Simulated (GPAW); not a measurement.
## Collinear magnetic orders of CrB2 with GPAW

Wanted: the moments of CrB2 and the energy of each order that was tried.

Method: PBE; plane waves with GPAW's PAW setups, scalar-relativistic, in GPAW 26.7.0.

## 1. Set-up

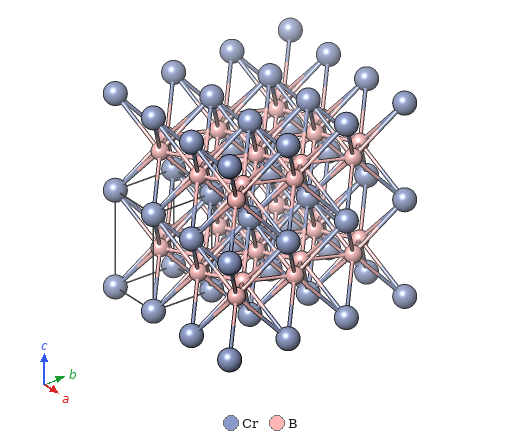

Start, viewed slightly off an axis; chromium light blue, boron pink. 3×3×2 cells are drawn. Some periodic images of atoms are drawn too.

As a file:

```
Cr B
1.0
     2.97000    0.00000    0.00000
    -1.48500    2.57210    0.00000
     0.00000    0.00000    3.07000
Cr B
1 2
Cartesian
  0.0000 0.0000 0.0000
  0.0000 1.7147 1.5350
  1.4850 0.8574 1.5350
```

## 2. Order 1, typed as ferro +

Parallel moments need no larger cell; this start tests for a ferromagnetic state only.

Input file order1.py:

```python
import json
import numpy as np
from ase import Atoms
from ase.parallel import paropen, parprint
from gpaw import GPAW

atoms = Atoms(['Cr', 'B', 'B'],
    cell=[[2.97, 0.0, 0.0],
         [-1.485, 2.57209545, 0.0],
         [0.0, 0.0, 3.07]],
    scaled_positions=[[0.0, 0.0, 0.0],
         [0.33333333, 0.66666667, 0.5],
         [0.66666667, 0.33333333, 0.5]],
    pbc=True,
    magmoms=[2.5, 0.0, 0.0])
atoms.calc = GPAW(mode={'name': 'pw', 'ecut': 700},
    xc='PBE',
    kpts={'size': (12, 12, 12), 'gamma': True},
    occupations={'name': 'fermi-dirac', 'width': 0.05},
    convergence={'density': 1e-05, 'energy': 1e-05},
    maxiter=200,
    symmetry={'tolerance': 1e-4},
    txt='order1.txt')
e = atoms.get_potential_energy(force_consistent=True)
res = {'free_energy': e, 'energy_sigma0': atoms.get_potential_energy(), 'fermi_energy': atoms.calc.get_fermi_level()}
res['moments'] = atoms.get_magnetic_moments().tolist()
res['total'] = atoms.get_magnetic_moment()
parprint('site moments (muB):', np.round(res['moments'], 3))
parprint(f"total moment: {res['total']:.3f} muB")
parprint(f'free energy: {e:.6f} eV')
atoms.calc.write('order1.gpw')
with paropen('results.json', 'w') as f:
    json.dump(res, f)
```

Command:

```console
$ OMP_NUM_THREADS=1 mpirun -n 4 gpaw python order1.py > order1.log
```

Numbers of over 12 decimals in the logs are rounded to 6 here.

What it wrote:

```text
site moments (muB): [ 1.344 -0.01  -0.01 ]
total moment: 1.362 muB
free energy: -23.843913 eV

--- order1.txt ---
Input parameters:
  mode=PW(ecut=700),
  convergence={'density': 1e-05, 'energy': 1e-05},
  kpts=MonkhorstPack(size=(12, 12, 12), gamma=True),
  maxiter=200,
  occupations=Occupations(name='fermi-dirac', width=0.05),
  symmetry=Symmetry(tolerance=0.0001),
  xc=XC(name='PBE')

Diagonalizing LCAO Hamiltonian
Converting LCAO to pw mode

        B
           B

       Cr

Atoms  # Å, Bohr magnetons
|   | symbol |         x |        y |        z |    initial magnetic moments |
|---|--------|-----------|----------|----------|-----------------------------|
| 0 |     Cr |  0.000000 | 0.000000 | 0.000000 | ( 0.0000,  0.0000,  2.5000) |
| 1 |      B | -0.000000 | 1.714730 | 1.535000 | ( 0.0000,  0.0000,  0.0000) |
| 2 |      B |  1.485000 | 0.857365 | 1.535000 | ( 0.0000,  0.0000,  0.0000) |

Unit cell  # Å
| periodic |         x |        y |        z |  lengths |     angles |
|----------|-----------|----------|----------|----------|------------|
|      yes |  2.970000 | 0.000000 | 0.000000 | 2.970000 |  90.000000 |
|      yes | -1.485000 | 2.572095 | 0.000000 | 2.970000 |  90.000000 |
|      yes |  0.000000 | 0.000000 | 3.070000 | 3.070000 | 120.000000 |

Number of symmetries: 24

BZ-sampling:
  Number of BZ points: 1728
  Number of IBZ points: 133

  Monkhorst-Pack size: [12, 12, 12]
  Monkhorst-Pack shift: [0.041667, 0.041667, 0.041667]

K-points  # in reciprocal-cell coordinates
|     |                                coordinates |     weight |
|-----|--------------------------------------------|------------|
|   0 | ( -0.00000000,  -0.00000000,  -0.00000000) | 0.00057870 |
|   1 | ( -0.00000000,  -0.00000000,   0.08333333) | 0.00115741 |
|   2 | ( -0.00000000,  -0.00000000,   0.16666667) | 0.00115741 |
|   3 | ( -0.00000000,  -0.00000000,   0.25000000) | 0.00115741 |
|   4 | ( -0.00000000,  -0.00000000,   0.33333333) | 0.00115741 |
|   5 | ( -0.00000000,  -0.00000000,   0.41666667) | 0.00115741 |
|   6 | ( -0.00000000,  -0.00000000,   0.50000000) | 0.00057870 |
|   7 | (  0.08333333,  -0.00000000,  -0.00000000) | 0.00347222 |
|   8 | (  0.08333333,  -0.00000000,   0.08333333) | 0.00694444 |
|   9 | (  0.08333333,  -0.00000000,   0.16666667) | 0.00694444 |
| ... |                                            |            |
| 132 | (  0.50000000,   0.50000000,   0.50000000) | 0.00173611 |

Plane wave coefficients: 1006
Cutoff: 700.0 eV

Spin-components: 2 (collinear spins)
Bands:           13
Projectors:      16
Spin-degeneracy: 1
Datatype:        complex128

Parallelization:
  kpt:    4
  domain: 1
  band:   1

Density:
  Valence electrons: 12.0
  Components: 2
  Grid points: [20 20 20]
  Charge: 0.0  # |e|

Potential:
  Grid points: [20 20 20]

species:
  Cr:
    name:    Chromium
    Z:       24.0
    valence: 6
    core:    18
    charge:  0.0  # [|e|]
    compensation charges:
      type: gauss
      rc: 0.35  # [Å]
      lmax: 2
    cutoffs:
      filter: 2.14  # [Å]
      core: 3.04  # [Å]
    projectors
    | kind |    occ | energy [eV] | rcut [Å] |
    |------|--------|-------------|----------|
    |   4s |  1.000 |      -4.007 |    1.164 |
    |   4p |  0.000 |      -0.989 |    1.217 |
    |   3d |  5.000 |      -2.913 |    1.111 |
    |    s |        |      23.205 |    1.164 |
    |    p |        |      26.223 |    1.217 |
    |    d |        |      24.299 |    1.111 |

    Using partial waves for Cr as LCAO basis

  B:
    name:    Boron
    Z:       5.0
    valence: 3
    core:    2
    charge:  0.0  # [|e|]
    compensation charges:
      type: gauss
      rc: 0.20  # [Å]
      lmax: 2
    cutoffs:
      filter: 1.14  # [Å]
      core: 1.38  # [Å]
    projectors
    | kind |    occ | energy [eV] | rcut [Å] |
    |------|--------|-------------|----------|
    |   2s |  2.000 |      -9.443 |    0.635 |
    |   2p |  1.000 |      -3.606 |    0.635 |
    |    s |        |      17.768 |    0.635 |
    |    p |        |      23.605 |    0.635 |
    |    d |        |       0.000 |    0.635 |

    Using partial waves for B as LCAO basis

Reference energy: -29921.356584  # eV

eigensolver:
  PPCG
  Converge bands: occupied
  niter=2

density mixing:
  MSR1-Mixer
  Pratt-step length: 0.05
  Maximum mixing coefficient: 0.75
  Old densities: 10
  SVD Regularization: 0.005
  Good broyden scale: 1.0
  Trust region scale: 1.0
  Backstep threshold: 4.0
  History deletion threshold: 6.0
  Fourier metric: weight=20.0, sigma=0.015

occupation numbers:
  Fermi-Dirac:
    width: 0.0500  # eV

poisson solver:
  ecut: 5600.0  # eV

xc functional:
  name: PBE with 2 nearest neighbor stencil

convergence criteria:
- Maximum integral of absolute [dens]ity change: 1e-05 electrons / valence electron
- Maximum [total energy] change in last 3 cyles: 1e-05 eV / valence electron
- Maximum integral of absolute [eigenst]ate change: 4e-08 eV^2 / valence electron
maximum number of iterations: 200

SCF iterations
|iter     |      energy | eigst |  dens |  magmom |
|---------|-------------|-------|-------|---------|
|iter:   1|       0s |  -24.362275 | +0.32 |       |  +2.4922|
|iter:   2|       2s |  -24.098164 | -1.53 | -0.67 |  +2.4442|
|iter:   3|       5s |  -23.769352 | -1.45 | -0.75 |  +2.1850|
|iter:   4|       7s |  -23.782974 | -2.36 | -1.03 |  +2.0173|
|iter:   5|       8s |  -23.823871 | -2.35 | -1.20 |  +1.6930|
|iter:   6|      10s |  -23.831161 | -3.16 | -1.68 |  +1.5841|
|iter:   7|      12s |  -23.834337 | -3.41 | -1.97 |  +1.4615|
|iter:   8|      14s |  -23.834824 | -4.00 | -2.39 |  +1.3850|
|iter:   9|      16s |  -23.835181 | -4.34 | -2.38 |  +1.3692|
|iter:  10|      18s |  -23.835214 | -4.95 | -2.89 |  +1.3594|
|iter:  11|      20s |  -23.835229c| -5.58 | -3.31 |  +1.3618|
|iter:  12|      22s |  -23.835231c| -6.80 | -3.91 |  +1.3624|
|iter:  13|      23s |  -23.835232c| -7.57c| -4.45 |  +1.3625|
|iter:  14|      25s |  -23.835232c| -8.00c| -5.21c|  +1.3625|

Converged in 14 steps
Energy contributions relative to reference atoms: (reference = -29921.356584)

Energy contributions:
  Kinetic:          -1.782792
  Coulomb:          -0.920042
  Zero:              0.247995
  External:          0.000000
  Xc:              -21.371712
  Entropy:          -0.017362
  Spinorbit:         0.000000
  ----------------------------
  Free energy:     -23.843913
  Extrapolated:    -23.835232

dipole moment: (-3.629574, -6.286606, -7.503563)  # |e|*Ang

Total magnetic moment: (0.000000, 0.000000, 1.362463)

Local magnetic moments
|        x |        y |         z |
|----------|----------|-----------|
| 0.000000 | 0.000000 |  1.344026 |  # Cr   0
| 0.000000 | 0.000000 | -0.009505 |  # B    1
| 0.000000 | 0.000000 | -0.009505 |  # B    2

Fermi level: 11.932
Eigenvalues  # (at kpt = [-0.000, -0.000, -0.000])
| band index |      eig [eV] | occ [0-1] |      eig [eV] | occ [0-1] |
|------------|---------------|-----------|---------------|-----------|
|          0 |        -2.720 |     1.000 |        -2.668 |     1.000 |
|          1 |         8.149 |     1.000 |         8.652 |     1.000 |
|          2 |         8.149 |     1.000 |         8.652 |     1.000 |
|          3 |         8.254 |     1.000 |         9.250 |     1.000 |
|          4 |         9.255 |     1.000 |         9.598 |     1.000 |
|          5 |        11.472 |     1.000 |        12.444 |     0.000 |
|          6 |        11.472 |     1.000 |        12.444 |     0.000 |
|          7 |        14.001 |     0.000 |        14.769 |     0.000 |
|          8 |        14.002 |     0.000 |        14.769 |     0.000 |
|          9 |        17.272 |     0.000 |        17.345 |     0.000 |
|         10 |        17.272 |     0.000 |        17.345 |     0.000 |
|         11 |        19.355 |     0.000 |        19.262 |     0.000 |
|         12 |        19.910 |     0.000 |        20.689 |     0.000 |

No gap
No difference between direct/indirect transitions
```

It took 38 s on 4 MPI ranks of AMD EPYC 7R43, shared host; peak memory 0.75 GiB.

Spin moment in the augmentation sphere by atom:

```tsv
atom	spin moment in the augmentation sphere (μB)
Cr1	1.34
B2	-0.01
B3	-0.01
```

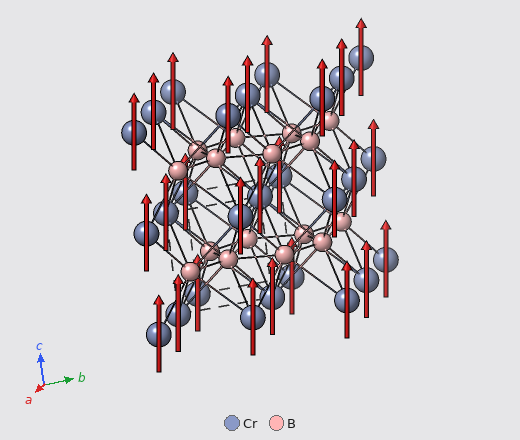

Spin moment in the augmentation sphere as arrows, the longest 1.34 μB. Up and down stand for the sign. Arrows give size and sign along the axis of quantisation, drawn up and down the page. 2×2×2 cells are drawn. Some periodic images of atoms are drawn too.

Numbers from this step:

- magnetization: 1.362 μB
- final state: ferromagnetic

After 14 cycles the largest moment stands at 1.34 μB.

## 3. Run 2 (antiferro q=(0,1/2,0) +-)

Another pattern of signs weighs the neighbour shells otherwise.

The cell is doubled to 6 atoms to hold this order. Its mesh is chosen so that both cells sample the same points.

Input file order2.py:

```python
import json
import numpy as np
from ase import Atoms
from ase.parallel import paropen, parprint
from gpaw import GPAW

atoms = Atoms(['Cr', 'Cr', 'B', 'B', 'B', 'B'],
    cell=[[2.97, 0.0, 0.0],
         [-2.97, 5.1441909, 0.0],
         [0.0, 0.0, 3.07]],
    scaled_positions=[[0.0, 0.0, 0.0],
         [0.0, 0.5, 0.0],
         [0.33333333, 0.33333333, 0.5],
         [0.33333333, 0.83333333, 0.5],
         [0.66666667, 0.16666667, 0.5],
         [0.66666667, 0.66666667, 0.5]],
    pbc=True,
    magmoms=[2.5, -2.5, 0.0, 0.0, 0.0, 0.0])
atoms.calc = GPAW(mode={'name': 'pw', 'ecut': 700},
    xc='PBE',
    kpts={'size': (12, 6, 12), 'gamma': True},
    occupations={'name': 'fermi-dirac', 'width': 0.05},
    convergence={'density': 1e-05, 'energy': 1e-05},
    maxiter=200,
    symmetry={'tolerance': 1e-4},
    txt='order2.txt')
e = atoms.get_potential_energy(force_consistent=True)
res = {'free_energy': e, 'energy_sigma0': atoms.get_potential_energy(), 'fermi_energy': atoms.calc.get_fermi_level()}
res['moments'] = atoms.get_magnetic_moments().tolist()
res['total'] = atoms.get_magnetic_moment()
parprint('site moments (muB):', np.round(res['moments'], 3))
parprint(f"total moment: {res['total']:.3f} muB")
parprint(f'free energy: {e:.6f} eV')
atoms.calc.write('order2.gpw')
with paropen('results.json', 'w') as f:
    json.dump(res, f)
```

Command:

```console
$ OMP_NUM_THREADS=1 mpirun -n 4 gpaw python order2.py > order2.log
```

What it wrote:

```text
site moments (muB): [ 1.369 -1.369  0.004 -0.004 -0.004  0.004]
total moment: -0.000 muB
free energy: -47.773840 eV

--- order2.txt ---
Input parameters:
  mode=PW(ecut=700),
  convergence={'density': 1e-05, 'energy': 1e-05},
  kpts=MonkhorstPack(size=(12, 6, 12), gamma=True),
  maxiter=200,
  occupations=Occupations(name='fermi-dirac', width=0.05),
  symmetry=Symmetry(tolerance=0.0001),
  xc=XC(name='PBE')

Diagonalizing LCAO Hamiltonian
Converting LCAO to pw mode

          B  B
            B
               B
         Cr
           Cr

Atoms  # Å, Bohr magnetons
|   | symbol |         x |        y |        z |    initial magnetic moments |
|---|--------|-----------|----------|----------|-----------------------------|
| 0 |     Cr |  0.000000 | 0.000000 | 0.000000 | ( 0.0000,  0.0000,  2.5000) |
| 1 |     Cr | -1.485000 | 2.572095 | 0.000000 | ( 0.0000,  0.0000, -2.5000) |
| 2 |      B |  0.000000 | 1.714730 | 1.535000 | ( 0.0000,  0.0000,  0.0000) |
| 3 |      B | -1.485000 | 4.286826 | 1.535000 | ( 0.0000,  0.0000,  0.0000) |
| 4 |      B |  1.485000 | 0.857365 | 1.535000 | ( 0.0000,  0.0000,  0.0000) |
| 5 |      B | -0.000000 | 3.429461 | 1.535000 | ( 0.0000,  0.0000,  0.0000) |

Unit cell  # Å
| periodic |         x |        y |        z |  lengths |     angles |
|----------|-----------|----------|----------|----------|------------|
|      yes |  2.970000 | 0.000000 | 0.000000 | 2.970000 |  90.000000 |
|      yes | -2.970000 | 5.144191 | 0.000000 | 5.940000 |  90.000000 |
|      yes |  0.000000 | 0.000000 | 3.070000 | 3.070000 | 120.000000 |

Number of symmetries: 4

BZ-sampling:
  Number of BZ points: 864
  Number of IBZ points: 266

  Monkhorst-Pack size: [12, 6, 12]
  Monkhorst-Pack shift: [0.041667, 0.083333, 0.041667]

Plane wave coefficients: 1996
Cutoff: 700.0 eV

Spin-components: 2 (collinear spins)
Bands:           19
Projectors:      32
Spin-degeneracy: 1
Datatype:        complex128

Parallelization:
  kpt:    4
  domain: 1
  band:   1

Density:
  Valence electrons: 24.0
  Components: 2
  Grid points: [20 40 20]
  Charge: 0.0  # |e|

Potential:
  Grid points: [20 40 20]

[... setups left out ...]
Reference energy: -59842.713168  # eV

eigensolver:
  PPCG
  Converge bands: occupied
  niter=2

density mixing:
  MSR1-Mixer
  Pratt-step length: 0.05
  Maximum mixing coefficient: 0.75
  Old densities: 10
  SVD Regularization: 0.005
  Good broyden scale: 1.0
  Trust region scale: 1.0
  Backstep threshold: 4.0
  History deletion threshold: 6.0
  Fourier metric: weight=20.0, sigma=0.015

occupation numbers:
  Fermi-Dirac:
    width: 0.0500  # eV

poisson solver:
  ecut: 5600.0  # eV

xc functional:
  name: PBE with 2 nearest neighbor stencil

convergence criteria:
- Maximum integral of absolute [dens]ity change: 1e-05 electrons / valence electron
- Maximum [total energy] change in last 3 cyles: 1e-05 eV / valence electron
- Maximum integral of absolute [eigenst]ate change: 4e-08 eV^2 / valence electron
maximum number of iterations: 200

SCF iterations
|iter     |      energy | eigst |  dens |  magmom |
|---------|-------------|-------|-------|---------|
|iter:   1|       0s |  -48.933882 | +0.43 |       |  +0.0000|
|iter:   2|       7s |  -48.411159 | -1.32 | -0.74 |  +0.0000|
|iter:   3|      14s |  -47.680523 | -0.64 | -0.81 |  -0.0000|
|iter:   4|      20s |  -47.681656 | -1.67 | -1.14 |  +0.0000|
|iter:   5|      26s |  -47.739560 | -2.17 | -1.30 |  -0.0000|
|iter:   6|      33s |  -47.753250 | -2.84 | -1.76 |  +0.0000|
|iter:   7|      39s |  -47.759455 | -3.10 | -2.05 |  -0.0000|
|iter:   8|      46s |  -47.760271 | -3.71 | -2.47 |  +0.0000|
|iter:   9|      53s |  -47.760433 | -4.11 | -2.56 |  -0.0000|
|iter:  10|      60s |  -47.760471c| -4.94 | -3.17 |  +0.0000|
|iter:  11|      67s |  -47.760486c| -5.56 | -3.61 |  -0.0001|
|iter:  12|      73s |  -47.760474c| -6.00 | -3.23 |  +0.0000|
|iter:  13|      80s |  -47.760468c| -6.41 | -3.84 |  -0.0000|
|iter:  14|      87s |  -47.760465c| -7.16 | -4.37 |  -0.0000|
|iter:  15|      92s |  -47.760465c| -7.58c| -4.68 |  -0.0000|
|iter:  16|      96s |  -47.760464c| -7.90c| -4.94 |  -0.0000|
|iter:  17|     100s |  -47.760464c| -8.16c| -5.43c|  -0.0000|

Converged in 17 steps
Energy contributions relative to reference atoms: (reference = -59842.713168)

Energy contributions:
  Kinetic:          -3.675053
  Coulomb:          -1.749453
  Zero:              0.495911
  External:          0.000000
  Xc:              -42.818492
  Entropy:          -0.026752
  Spinorbit:         0.000000
  ----------------------------
  Free energy:     -47.773840
  Extrapolated:    -47.760464

dipole moment: (7.260374, -12.575280, -15.009629)  # |e|*Ang

Total magnetic moment: (0.000000, 0.000000, -0.000009)

Local magnetic moments
|        x |        y |         z |
|----------|----------|-----------|
| 0.000000 | 0.000000 |  1.369117 |  # Cr   0
| 0.000000 | 0.000000 | -1.369126 |  # Cr   1
| 0.000000 | 0.000000 |  0.004244 |  # B    2
| 0.000000 | 0.000000 | -0.004244 |  # B    3
| 0.000000 | 0.000000 | -0.004244 |  # B    4
| 0.000000 | 0.000000 |  0.004244 |  # B    5

Fermi level: 12.003
Eigenvalues  # (at kpt = [-0.000, 0.000, -0.000])
| band index |      eig [eV] | occ [0-1] |      eig [eV] | occ [0-1] |
|------------|---------------|-----------|---------------|-----------|
|          0 |        -2.684 |     1.000 |        -2.684 |     1.000 |
|        ... |               |           |               |           |
|          4 |         8.118 |     1.000 |         8.118 |     1.000 |
|          5 |         8.196 |     1.000 |         8.196 |     1.000 |
|          6 |         8.359 |     1.000 |         8.359 |     1.000 |
|          7 |         8.473 |     1.000 |         8.473 |     1.000 |
|          8 |         9.259 |     1.000 |         9.259 |     1.000 |
|          9 |         9.316 |     1.000 |         9.316 |     1.000 |
|         10 |        11.309 |     1.000 |        11.309 |     1.000 |
|         11 |        11.933 |     0.801 |        11.933 |     0.801 |
|         12 |        12.277 |     0.004 |        12.277 |     0.004 |
|         13 |        12.379 |     0.001 |        12.379 |     0.001 |
|         14 |        13.094 |     0.000 |        13.094 |     0.000 |
|         15 |        14.426 |     0.000 |        14.426 |     0.000 |
|         16 |        14.532 |     0.000 |        14.532 |     0.000 |
|         17 |        15.453 |     0.000 |        15.453 |     0.000 |
|         18 |        17.883 |     0.000 |        17.883 |     0.000 |

No gap
No difference between direct/indirect transitions
```

Elapsed: 2.1 min, on 4 MPI ranks; peak memory 1.2 GiB.

Spin moment in the augmentation sphere by atom:

```tsv
atom	spin moment in the augmentation sphere (μB)
Cr1	1.37
Cr2	-1.37
B3	0.00
B4	0.00
B5	0.00
B6	0.00
```

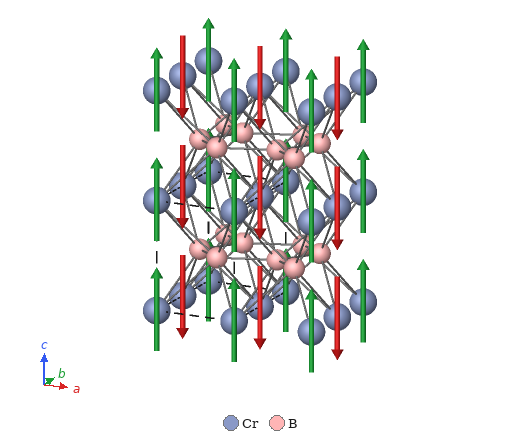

Spin moment in the augmentation sphere as arrows, the longest 1.37 μB. Up and down stand for the sign. Arrows give size and sign along the axis of quantisation, drawn up and down the page. The two directions have two colours. 2×1×2 cells are drawn. Some periodic images of atoms are drawn too.

This step gave:

```yaml
magnetization: 0 μB
final_state: antiferromagnetic
```

It lies 43.0 meV a seeded atom under the first start, and its largest moment is 1.37 μB against 1.34 μB.

[end of part 1 of 2]

[Logs and program files are shortened in this print: banners, set-up blocks, solver, clock and traceback lines can be left out without a mark of their own.]

[Logs are printed without paths, hosts, clocks, repeated set-up lines and the standing remarks that a program may print on its own settings, such as how far it seeks lower states.]

[Hosts, paths, dates, database ids (printed as entryN), source tags and the programs' standing remarks are cut or masked in the printed files.]

[Where a cell is said to come from a database of computed structures, the database is the Materials Project.]
